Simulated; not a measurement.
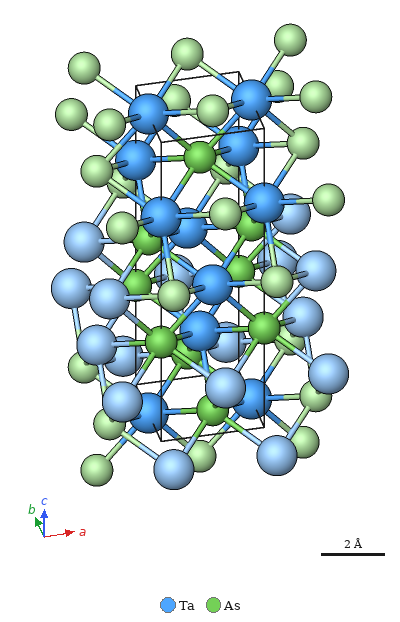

Figure 1. The structure (ball-and-stick view of the cell 2 times as large as that of the calculation, set on its symmetry axes, seen at an oblique angle; neighbours outside the cell are drawn fainter).

## Single-point calculation of TaAs

System: TaAs (4 atoms in the cell).
Method: DFT, PBEsol, dispersion d4, plane waves, PAW, no spin polarisation.

The structure derives from a Materials Project entry.

### Input file
```yaml
crystal:
  lattice:
    - [-1.7095220096, 1.7095220096, 5.7639414302]
    - [1.7095220096, -1.7095220096, 5.7639414302]
    - [1.7095220096, 1.7095220096, -5.7639414302]
  atoms:
    - { symbol: Ta, position: [0.5003697459, 1.0003697459, 0.5] }
    - { symbol: Ta, position: [0.7503697459, 0.7503697459, 0.0] }
    - { symbol: As, position: [0.0822296741, 0.5822296741, 0.5] }
    - { symbol: As, position: [0.3322296741, 0.3322296741, 0.0] }
basis:
  ecutwfc: 420
kpoints:
  mp_grid: { grid: [18, 18, 18] }
hamiltonian:
  xc: pbesol
  dispersion: d4
scf:
  occupations: { method: gaussian, width: 0.1 }
  initial_density: { chi_scale: 0.1 }
output:
  forces: true
  eigenvalues: true
  stress: true
```

Hardware: 1 thread of Intel Xeon (Granite Rapids), 192 GiB of memory available, shared host.

Launch command:
```bash
dft run input.yaml --threads 1 --pin off --max-ram 2560MiB --backend cpu --events-out ev --progress --plain --runs-dir out
```

### Output
```
basis.fft_grid_basis auto: the FFT boxes are laid along the combinations [[1, 0, 1], [0, 1, 1], [0, 0, 1]] of the cell's own vectors, 3.419, 3.419 and 6.250 Å long. The dense box has 24×24×45 points. Along the cell's own vectors, as sized, it would have 45×45×45, 3.52 times as many. Of the 8 symmetry operations that the crystal satisfies within crystal.symmetry.tolerance (time reversal apart; of a slab, those that keep its plane) the dense box along the cell's own vectors carries 8, and the one as laid loses 6 of those. basis.fft_grid_basis: typed keeps the cell's own vectors: state it where this run's energies or levels are differenced outside the engine with another run's, or held beside a run that keeps those vectors.
Engine: dft, x86_64-unknown-linux-gnu
Pseudopotentials: kind: paw
Pseudopotential: Ta, paw, valence charge 13, recommended cutoff 420 eV (normal), Ta.paw
Pseudopotential: As, paw, valence charge 15, recommended cutoff 420 eV (normal), As.paw
Functional definition: PBEsol
  exchange = pbesol_x
  correlation = pbesol_c
Crystal: 4 atoms, lattice volume = 67.380 Å³
Basis set: ecut = 420 eV, 1323 PW (Γ), FFT grids on a1+a3, a2+a3, a3, exchange–correlation on 48×48×90 points (8 copies of the dense FFT grid, shifted against one another)
Bands: 34, of which v1, the nominal top of the filled ones, is band 28 counted from 1 (27 counted from 0)
Symmetry: 8 space group operations
Space group: I41md (ITA 109), of the structure as read, at distance tolerance 4.1e-5 Å
k-points: 480 of 5832 (time reversal used)
Non-local potential: Ta, projectors of the file, l = 0: 3, l = 1: 2, l = 2: 2, l = 3: 1
Non-local potential: As, projectors of the file, l = 0: 2, l = 1: 2, l = 2: 3, l = 3: 1
PAW form: soft (Blöchl's): semilocal exchange-correlation on the pseudo side does not see the compensation charge
PAW frozen core: Ta, regenerated for the run's functional, and the local potential with it (the file was generated under x = pbe(κ = 0.804, μ = 0.2195149727645171), c = pbe(β = 0.06672455060314922))
PAW frozen core: As, regenerated for the run's functional, and the local potential with it (the file was generated under x = pbe(κ = 0.804, μ = 0.2195149727645171), c = pbe(β = 0.06672455060314922))
PAW one-centre angular grid: Ta, 590 points (default); XC on 64 Gauss nodes
PAW one-centre angular grid: As, 590 points (default); XC on 64 Gauss nodes
Initial density: superposition of atomic densities (chi_scale 0.1, normalization cell, long waves kept (reshape's long-wave potential 0.00 eV rms))
Initial wavefunctions: pseudopotential atomic-orbital guess
Functional: x = pbesol(κ = 0.804, μ = 0.12345679012345678), c = pbesol(β = 0.046)
SCF iter   1: F=—  HF=-29242.964668 eV  |F-HF|=—  |Δ(HF+E_count)|=         —  Δρ=4.35e-2  dr2=1.50e0  ethr=3.10e-3  ⟨swp⟩=5.2  Hψ=65650  notcnv=0
preconditioner: auto → Kerker (q_TF=auto, 2.645 Å⁻¹)  [metal: Δε(μ)=0.006 eV  Ē_g=7.514 eV  σ=0.100 eV  W_gap=0.03  n_scr=24 (ndim 8)  ℏωp=20.2 eV  f_vac=0.000  D(μ)=0.43/eV (n_scr^D=0)]
SCF iter   2: F=—  HF=-29242.699893 eV  |F-HF|=—  |Δ(HF+E_count)|=   2.65e-1  Δρ=2.60e-2  dr2=5.35e-1  ethr=2.68e-3  ⟨swp⟩=2.0  Hψ=22311  notcnv=0  defer=672
SCF iter   3: F=—  HF=-29242.541011 eV  |F-HF|=—  |Δ(HF+E_count)|=   1.59e-1  Δρ=6.62e-3  dr2=3.63e-2  ethr=9.55e-4  ⟨swp⟩=2.0  Hψ=27969  notcnv=0  defer=672
SCF iter   4: F=—  HF=-29242.516317 eV  |F-HF|=—  |Δ(HF+E_count)|=   2.47e-2  Δρ=2.26e-3  dr2=3.03e-3  ethr=6.48e-5  ⟨swp⟩=2.0  Hψ=30311  notcnv=0  defer=672
SCF iter   5: F=—  HF=-29242.515576 eV  |F-HF|=—  |Δ(HF+E_count)|=   7.40e-4  Δρ=4.39e-4  dr2=1.40e-4  ethr=5.41e-6  ⟨swp⟩=3.0  Hψ=28833  notcnv=0  defer=672
SCF iter   6: F=—  HF=-29242.515522 eV  |F-HF|=—  |Δ(HF+E_count)|=   5.46e-5  Δρ=1.11e-4  dr2=1.07e-5  ethr=2.50e-7  ⟨swp⟩=2.0  Hψ=28221  notcnv=0  defer=672
SCF iter   7: F=—  HF=-29242.515510 eV  |F-HF|=—  |Δ(HF+E_count)|=   1.21e-5  Δρ=1.75e-5  dr2=2.83e-7  ethr=1.91e-8  ⟨swp⟩=3.0  Hψ=27846  notcnv=0  defer=672
SCF iter   8: F=-29242.515510 eV  HF=-29242.515510 eV  |F-HF|=4.31e-9  |Δ(HF+E_count)|=   8.76e-8  Δρ=2.91e-6  dr2=8.68e-9  ethr=1.79e-10  ⟨swp⟩=9.1  Hψ=65473  notcnv=0
SCF 1 converged in 8 iterations: F = -29242.515510 eV  dr2 = 8.68e-9
  greatest PAW one-centre occupation: 1.000 electrons in one spin orbital (limit 2), on the Ta atom at site 1 (counted from 0), in its partial waves of l = 0
SCF converged after 8 iterations
Free energy (F): -29242.515510 eV
Harris-Foulkes:  -29242.515510 eV  (|F-HF|=4.31e-9)
Internal energy: -29242.513860 eV  (E = F + TS)
E sigma→0 (E₀):  -29242.514685 eV
Entropy (-TS):   -0.001650 eV (-0.412 meV/atom)
Fermi energy:    17.524581 eV
--- Per-component energies (eV) ---
  E_band       = -525.093936
  E_kinetic    = 947.076205
  E_local      = -3958.606029  (includes V_loc(G=0)·N_el)
  E_nonlocal   = -1300.468014
  E_hartree    = 2065.759708
  E_xc         = -595.686015
  E_vxc        = -571.984697  (∫ρ·V_xc dr)
  E_paw        = -20133.772606  (= ΣΔE_a)
  E_vpaw       = 227.372610  (= ΣTr[D̂ρ^β])
  E_aug_tail   = 0.000275  (compensation charges beyond the density's cutoff)
  E_ewald      = -6268.160211
  E_disp       = -1.017324  (pairwise vdW)
  E_core_change = 2.360150  (= ΣΔE_core)
  E_smearing   = -0.001650  (= −TS)
  E_closure    = 0.000000  (closes the sum)
  Σ components = -29242.515510   (vs F -29242.515510, Δ=0.00e0)
--- Forces (eV/Å), atoms counted from 1 ---
  atom   1  Ta     0.00000000    -0.00000000     0.00235044
  atom   2  Ta    -0.00000000    -0.00000000     0.00235044
  atom   3  As     0.00000000    -0.00000000    -0.00235345
  atom   4  As    -0.00000000    -0.00000000    -0.00235345
  max |Σ_I F_I| component: 6.01e-6 eV/Å
--- Stress (GPa, compression-positive) ---
       -0.303999       0.000000      -0.000000
        0.000000      -0.303999       0.000000
       -0.000000       0.000000      -0.305610
  P = ⅓ Tr σ = -0.3045 GPa (-3.045 kbar)
--- Band table (eV; the first three rows and the last of 480) ---
  k-point 0: bands = ["-50.6513", "-50.6385", "-18.2276", "-18.2276", "-18.1935", "-18.1910", "-18.1772", "-18.1750", "-18.1745", "-18.1745", "-18.1726", "-18.1622", "-17.2873", "-17.2029", "-17.2029", "-17.0690", "-17.0690", "-16.9968", "3.3123", "5.9834", "10.4134", "14.3250", "14.9903", "14.9903", "15.0912", "15.5469", "15.8618", "15.8618", "18.4354", "19.1609", "19.9941", "20.7233", "20.7233", "21.0695"]
  k-point 1: bands = ["-50.6509", "-50.6382", "-18.2290", "-18.2286", "-18.1928", "-18.1896", "-18.1815", "-18.1787", "-18.1743", "-18.1727", "-18.1690", "-18.1621", "-17.2842", "-17.2078", "-17.2066", "-17.0745", "-17.0712", "-16.9964", "3.3987", "6.0175", "10.4621", "14.1172", "14.8437", "14.9908", "15.0380", "15.3745", "15.8788", "16.0362", "18.2855", "18.9746", "20.0769", "20.5172", "20.7623", "21.2898"]
  k-point 2: bands = ["-50.6497", "-50.6377", "-18.2330", "-18.2298", "-18.1929", "-18.1883", "-18.1867", "-18.1832", "-18.1732", "-18.1720", "-18.1649", "-18.1618", "-17.2755", "-17.2209", "-17.2173", "-17.0900", "-17.0779", "-16.9958", "3.6503", "6.1073", "10.6230", "13.6648", "14.5111", "14.5212", "14.6341", "15.5257", "16.1474", "16.3224", "17.9559", "18.4809", "20.1933", "20.2972", "20.9137", "21.2883"]
  k-point 479: bands = ["-50.6449", "-50.6449", "-18.2346", "-18.2346", "-18.1888", "-18.1888", "-18.1761", "-18.1761", "-18.1714", "-18.1714", "-18.1655", "-18.1655", "-17.2205", "-17.2205", "-17.1434", "-17.1434", "-17.0533", "-17.0533", "4.3721", "4.3721", "12.9377", "12.9377", "14.5575", "14.5575", "14.6044", "14.6044", "16.5955", "16.5955", "18.7767", "18.7767", "19.9566", "19.9566", "20.8297", "20.8297"]
```

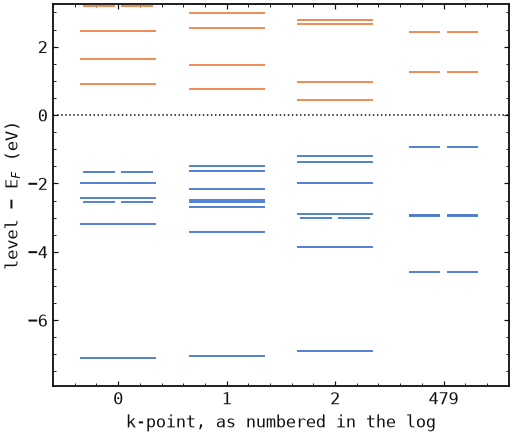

Figure 2. Kohn–Sham levels near the Fermi level (dotted) at the few k-points that the log prints; levels within 0.02 eV of each other stand side by side. The system is metallic on the full mesh.

### Results in brief

```tsv
quantity	value
outcome	converged
space group (tolerance 0.01 Å)	I4₁md (109)
electrons treated	56
free energy	−29242.5155 eV
Fermi energy	17.525 eV
gap on the k-point mesh	none (metallic)
pressure	−0.30 GPa
largest force (length of the vector)	0.002 eV/Å
wall time	48 s
peak memory	0.99 GiB
```

Settings chosen away from the usual ones: hamiltonian.dispersion set to d4; scf.initial_density.chi_scale set to 0.1. Spin–orbit coupling is left out, which matters for Ta.
